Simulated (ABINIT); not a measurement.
## Positron calculation, with input and output: CuGe3 (part 1 of 2)

- system: CuGe3 (4 atoms in the cell)
- method: Kohn-Sham DFT of a periodic cell, PBE, JTH PAW PBE v2.0, no spin polarisation (ABINIT 10.8.3)

The structure was made by swapping elements on the sites of another compound; it need not be a known phase.

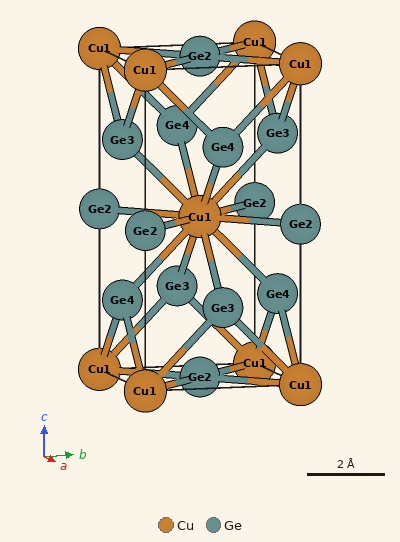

Figure 1. The structure (ball-and-stick view of the cell 2 times as large as that of the calculation, set on its symmetry axes, seen slightly off an axis; atoms are numbered from 1 in the order of the input). An atom can appear more than once, as a periodic image.

## Input
```
ndtset 2

pp_dirpath "./"
pseudos "Cu.GGA_PBE-JTH.xml, Ge.GGA_PBE-JTH.xml"

acell 5.1741354905 5.1741354905 5.1741354905 Angstrom
rprim
    -0.4078147323     0.4078147323     0.8169297939
     0.4078147323    -0.4078147323     0.8169297939
     0.4078147323     0.4078147323    -0.8169297939
ntypat 2
znucl 29 32
natom 4
typat 1 2 2 2
xred
            0.0            0.0            0.0
            1/2            1/2            0.0
            3/4            1/4            1/2
            1/4            3/4            1/2

ecut 26.0
pawecutdg 48.0

ixc 11

nstep 80

iomode 3
prteig 0
prtebands 0
prtwf 0

kptopt1 1
ngkpt1 6 6 6
nshiftk1 1
shiftk1 0.0 0.0 0.0
nband1 37
occopt1 3
tsmear1 0.00183747
tolvrs1 1.0e-10
prtden1 1

positron2 1
ixcpositron2 11
getden2 1
kptopt2 0
nkpt2 1
kpt2 0.0 0.0 0.0
nband2 1
occopt2 2
occ2 1.0
posocc2 1.0
toldfe2 1.0e-7
nline2 10
nnsclo2 2
optforces2 0
optstress2 0
prtden2 0
```

Hardware: 1 thread of AMD EPYC (Zen 5), 32 GiB of memory available, shared host.

Launch command:
```bash
abinit run.abi > log 2>&1
```

## What the program printed
```
.Version 10.8.3 of ABINIT
 DATASET    1 : space group I4/m m m (#139); Bravais tI (body-center tetrag.)
================================================================================
 Values of the parameters that define the memory need for DATASET  1.
     intxc =       0    ionmov =       0      iscf =      17    lmnmax =      18
     lnmax =       6     mgfft =      48  mpssoang =       3    mqgrid =    3001
     natom =       4  nloc_mem =       2    nspden =       1   nspinor =       1
    nsppol =       1      nsym =      16    n1xccc =       1    ntypat =       2
    occopt =       3   xclevel =       2
       mpw =        3239          nfft =      110592          nkpt =          30
 PAW method is used; the additional fine FFT grid is defined by:
   mgfftf=        64    nfftf =    262144
================================================================================
================================================================================

 DATASET    2 : space group I4/m m m (#139); Bravais tI (body-center tetrag.)
================================================================================
 Values of the parameters that define the memory need for DATASET  2.
     intxc =       0    ionmov =       0      iscf =      17    lmnmax =      18
     lnmax =       6     mgfft =      48  mpssoang =       3    mqgrid =    3001
     natom =       4  nloc_mem =       2    nspden =       1   nspinor =       1
    nsppol =       1      nsym =      16    n1xccc =       1    ntypat =       2
    occopt =       2   xclevel =       2
       mpw =        1598          nfft =      110592          nkpt =           1
 PAW method is used; the additional fine FFT grid is defined by:
   mgfftf=        64    nfftf =    262144
================================================================================
================================================================================

--------------------------------------------------------------------------------
------------- Echo of variables that govern the present computation ------------
--------------------------------------------------------------------------------
 -outvars: echo values of preprocessed input variables --------
            acell      9.7776990154E+00  9.7776990154E+00  9.7776990154E+00 Bohr
              amu      6.35460000E+01  7.26100000E+01
             ecut      2.60000000E+01 Hartree
           getden1          0
           getden2          1
              ixc          11
      ixcpositron1          1
      ixcpositron2         11
           jdtset        1    2
           kptopt1          1
           kptopt2          0
         kptrlatt        6    0    0      0    6    0      0    0    6
          kptrlen1     4.78498765E+01
          kptrlen2     3.00000000E+01
            natom           4
            nband1         37
            nband2          1
           ndtset           2
            ngfft          48      48      48
          ngfftdg          64      64      64
             nkpt1         30
             nkpt2          1
            nline1          4
            nline2         10
           nnsclo1          0
           nnsclo2          2
            nstep          80
             nsym          16
           ntypat           2
           occopt1          3
           occopt2          2
        optforces1          2
        optforces2          0
        optstress1          1
        optstress2          0
        pawecutdg      4.80000000E+01 Hartree
         positron1          0
         positron2          1
           prtden1          1
           prtden2          0
        prtebands           0
           prteig           0
            prtwf           0
            rprim     -4.0781473230E-01  4.0781473230E-01  8.1692979390E-01
                       4.0781473230E-01 -4.0781473230E-01  8.1692979390E-01
                       4.0781473230E-01  4.0781473230E-01 -8.1692979390E-01
           shiftk1     0.00000000E+00  0.00000000E+00  0.00000000E+00
           shiftk2     5.00000000E-01  5.00000000E-01  5.00000000E-01
          spgroup         139
           toldfe1     0.00000000E+00 Hartree
           toldfe2     1.00000000E-07 Hartree
           tolvrs1     1.00000000E-10
           tolvrs2     0.00000000E+00
           tsmear1     1.83747000E-03 Hartree
           tsmear2     1.00000000E-02 Hartree
            typat      1  2  2  2
           useylm           1
           xangst      0.0000000000E+00  0.0000000000E+00  0.0000000000E+00
                       9.7655106575E-18  9.7655106575E-18  4.2269054399E+00
                       0.0000000000E+00  2.1100886799E+00  2.1134527199E+00
                       2.1100886799E+00  1.1750094465E-16  2.1134527199E+00
            xcart      0.0000000000E+00  0.0000000000E+00  0.0000000000E+00
                       1.8454140622E-17  1.8454140622E-17  7.9876936415E+00
                       0.0000000000E+00  3.9874897065E+00  3.9938468207E+00
                       3.9874897065E+00  2.2204460493E-16  3.9938468207E+00
             xred      0.0000000000E+00  0.0000000000E+00  0.0000000000E+00
                       5.0000000000E-01  5.0000000000E-01  4.6280095952E-18
                       7.5000000000E-01  2.5000000000E-01  5.0000000000E-01
                       2.5000000000E-01  7.5000000000E-01  5.0000000000E-01
            znucl       29.00000   32.00000

================================================================================

 chkinp: Checking input parameters for consistency, jdtset=   1.

 chkinp: Checking input parameters for consistency, jdtset=   2.

================================================================================
== DATASET  1 ==================================================================

--- !DatasetInfo
iteration_state: {dtset: 1, }
dimensions: {natom: 4, nkpt: 30, mband: 37, nsppol: 1, nspinor: 1, nspden: 1, mpw: 3239, }
cutoff_energies: {ecut:  26.0, pawecutdg:  48.0, }
electrons: {nelect:   6.10000000E+01, charge:   0.00000000E+00, occopt:   3.00000000E+00, tsmear:   1.83747000E-03, }
meta: {optdriver: 0, ionmov: 0, optcell: 0, iscf: 17, paral_kgb: 0, }
...

 Exchange-correlation functional for the present dataset will be:
  GGA: Perdew-Burke-Ernzerhof functional - ixc=11
  J.P.Perdew, K.Burke, M.Ernzerhof, PRL 77, 3865 (1996)

 Real(R)+Recip(G) space primitive vectors, cartesian coordinates (Bohr,Bohr^-1):
 R(1)= -3.9874897  3.9874897  7.9876936  G(1)=  0.0000000  0.1253922  0.0625963
 R(2)=  3.9874897 -3.9874897  7.9876936  G(2)=  0.1253922  0.0000000  0.0625963
 R(3)=  3.9874897  3.9874897 -7.9876936  G(3)=  0.1253922  0.1253922  0.0000000
 Unit cell volume ucvol=  5.0801969E+02 bohr^3
 Angles (23,13,12)=  1.31864733E+02  1.31864733E+02  7.04427503E+01 degrees

 Coarse grid specifications (used for wave-functions):

 getcut: wavevector=  0.0000  0.0000  0.0000  ngfft=  48  48  48
         ecut(hartree)=     26.000   => boxcut(ratio)=   2.13872

 Fine grid specifications (used for densities):

 getcut: wavevector=  0.0000  0.0000  0.0000  ngfft=  64  64  64
         ecut(hartree)=     48.000   => boxcut(ratio)=   2.09932

--- Pseudopotential description ------------------------------------------------
- pspini: atom type   1  psp file is ./Cu.GGA_PBE-JTH.xml
 Pseudopotential format is: paw10
 basis_size (lnmax)=  6 (lmn_size= 18), orbitals=   0   0   1   1   2   2
 Spheres core radius: rc_sph= 2.00090475
 Shapefunction is SIN type: shapef(r)=[sin(pi*r/rshp)/(pi*r/rshp)]**2
 Radius for shape functions =  1.80603571
 Compensation charge density is not taken into account in XC energy/potential

- pspini: atom type   2  psp file is ./Ge.GGA_PBE-JTH.xml
 Pseudopotential format is: paw10
 basis_size (lnmax)=  6 (lmn_size= 18), orbitals=   0   0   1   1   2   2
 Spheres core radius: rc_sph= 2.30476891
 Shapefunction is SIN type: shapef(r)=[sin(pi*r/rshp)/(pi*r/rshp)]**2
 Radius for shape functions =  1.99988291
 Compensation charge density is not taken into account in XC energy/potential

   5.97805742E+03                                ecore*ucvol(ha*bohr**3)
--------------------------------------------------------------------------------

================================================================================

--- !BeginCycle
iteration_state: {dtset: 1, }
solver: {iscf: 17, nstep: 80, nline: 4, wfoptalg: 10, }
tolerances: {tolvrs: 1.00E-10, }
...

     iter   Etot(hartree)      deltaE(h)  residm     nres2
 ETOT  1  -465.18097040846    -4.652E+02 6.696E+01 1.480E+02
 ETOT  2  -490.44715924411    -2.527E+01 8.205E-01 4.172E+03
 ETOT  3  -485.42232950324     5.025E+00 1.060E+00 5.655E+02
 ETOT  4  -484.74476307312     6.776E-01 6.682E-01 3.254E+01
 ETOT  5  -484.72800559791     1.676E-02 3.255E-01 1.322E+01
 ETOT  6  -484.69312992260     3.488E-02 1.814E-01 1.336E+01
 ETOT  7  -484.67275835684     2.037E-02 1.173E-02 5.325E+00
 ETOT  8  -484.66660444796     6.154E-03 7.095E-03 2.698E+00
 ETOT  9  -484.66668873391    -8.429E-05 5.721E-04 2.837E+00
 ETOT 10  -484.65691731294     9.771E-03 2.939E-03 9.138E-01
 ETOT 11  -484.65734000196    -4.227E-04 1.106E-03 4.433E-01
 ETOT 12  -484.65728270729     5.729E-05 2.716E-04 6.695E-01
 ETOT 13  -484.65720623577     7.647E-05 8.192E-04 5.595E-01
 ETOT 14  -484.65711342185     9.281E-05 5.066E-04 4.316E-01
 ETOT 15  -484.65713957312    -2.615E-05 1.875E-03 4.540E-01
 ETOT 16  -484.65715661055    -1.704E-05 9.640E-04 4.657E-01
 ETOT 17  -484.65657246456     5.841E-04 2.564E-03 4.683E-02
 ETOT 18  -484.65641290622     1.596E-04 9.150E-04 1.936E-02
 ETOT 19  -484.65639125041     2.166E-05 2.374E-03 8.085E-03
 ETOT 20  -484.65638288931     8.361E-06 7.969E-04 2.215E-04
 ETOT 21  -484.65638317692    -2.876E-07 1.685E-03 2.325E-04
 ETOT 22  -484.65638297977     1.971E-07 5.219E-04 3.121E-05
 ETOT 23  -484.65638295336     2.641E-08 1.043E-03 1.058E-06
 ETOT 24  -484.65638295048     2.882E-09 3.043E-04 1.774E-07
 ETOT 25  -484.65638295096    -4.734E-10 5.579E-04 1.622E-07
 ETOT 26  -484.65638295082     1.328E-10 1.613E-04 7.816E-08
 ETOT 27  -484.65638295074     8.322E-11 2.762E-04 1.542E-08
 ETOT 28  -484.65638295079    -5.076E-11 8.039E-05 9.026E-10
 ETOT 29  -484.65638295080    -5.400E-12 1.313E-04 8.582E-10
 ETOT 30  -484.65638295079     3.070E-12 3.861E-05 1.188E-09
 ETOT 31  -484.65638295080    -2.331E-12 6.120E-05 1.144E-09
 ETOT 32  -484.65638295080    -5.684E-14 1.817E-05 1.659E-09
 ETOT 33  -484.65638295079     3.297E-12 2.830E-05 5.125E-10
 ETOT 34  -484.65638295079    -1.137E-12 8.480E-06 1.225E-09
 ETOT 35  -484.65638295080    -5.684E-12 1.305E-05 1.616E-09
 ETOT 36  -484.65638295079     4.889E-12 3.943E-06 2.839E-10
 ETOT 37  -484.65638295079     1.990E-12 6.020E-06 1.018E-10
 ETOT 38  -484.65638295079    -1.364E-12 1.832E-06 2.125E-11

 At SCF step   38       nres2   =  2.13E-11 < tolvrs=  1.00E-10 =>converged.

 Cartesian components of stress tensor (hartree/bohr^3)
  sigma(1 1)=  1.48938535E-04  sigma(3 2)=  0.00000000E+00
  sigma(2 2)=  1.48938535E-04  sigma(3 1)=  0.00000000E+00
  sigma(3 3)=  1.66364958E-04  sigma(2 1)=  0.00000000E+00

--- !ResultsGS
iteration_state: {dtset: 1, }
comment   : Summary of ground state results
lattice_vectors:
- [ -3.9874897,   3.9874897,   7.9876936, ]
- [  3.9874897,  -3.9874897,   7.9876936, ]
- [  3.9874897,   3.9874897,  -7.9876936, ]
lattice_lengths: [   9.77770,    9.77770,    9.77770, ]
lattice_angles: [131.865, 131.865,  70.443, ] # degrees, (23, 13, 12)
lattice_volume:   5.0801969E+02
convergence: {deltae: -1.364E-12, res2:  2.125E-11, residm:  1.832E-06, diffor: null, }
etotal    :  -4.84656383E+02
entropy   :   0.00000000E+00
fermie    :   2.86363069E-01
cartesian_stress_tensor: # hartree/bohr^3
- [  1.48938535E-04,   0.00000000E+00,   0.00000000E+00, ]
- [  0.00000000E+00,   1.48938535E-04,   0.00000000E+00, ]
- [  0.00000000E+00,   0.00000000E+00,   1.66364958E-04, ]
pressure_GPa:  -4.5528E+00
xred      :
- [  0.0000E+00,   0.0000E+00,   0.0000E+00, Cu]
- [  5.0000E-01,   5.0000E-01,   4.6280E-18, Ge]
- [  7.5000E-01,   2.5000E-01,   5.0000E-01, Ge]
- [  2.5000E-01,   7.5000E-01,   5.0000E-01, Ge]
cartesian_forces: # hartree/bohr
- [ -9.89169833E-32,  -9.89169833E-32,  -4.93797672E-32, ]
- [  2.96750950E-31,   2.96750950E-31,   1.48139302E-31, ]
- [ -9.89169833E-32,  -9.89169833E-32,  -4.93797672E-32, ]
- [ -9.89169833E-32,  -9.89169833E-32,  -4.93797672E-32, ]
force_length_stats: {min:   1.48349252E-31, max:   4.45047756E-31, mean:   2.22523878E-31, }
...

 Integrated electronic density in atomic spheres:
 ------------------------------------------------
 Atom  Sphere_radius  Integrated_density
    1        2.00090         17.26499202
    2        2.30477         12.13217223
    3        2.30477         12.13519397
    4        2.30477         12.13519397

================================================================================

 ----iterations are completed or convergence reached----
```

Time and hardware: the ABINIT run behind this (4 atoms in its input) took 3.8 min of wall time on one thread of AMD EPYC 9R45 (Zen 5). The machine was shared with other jobs.
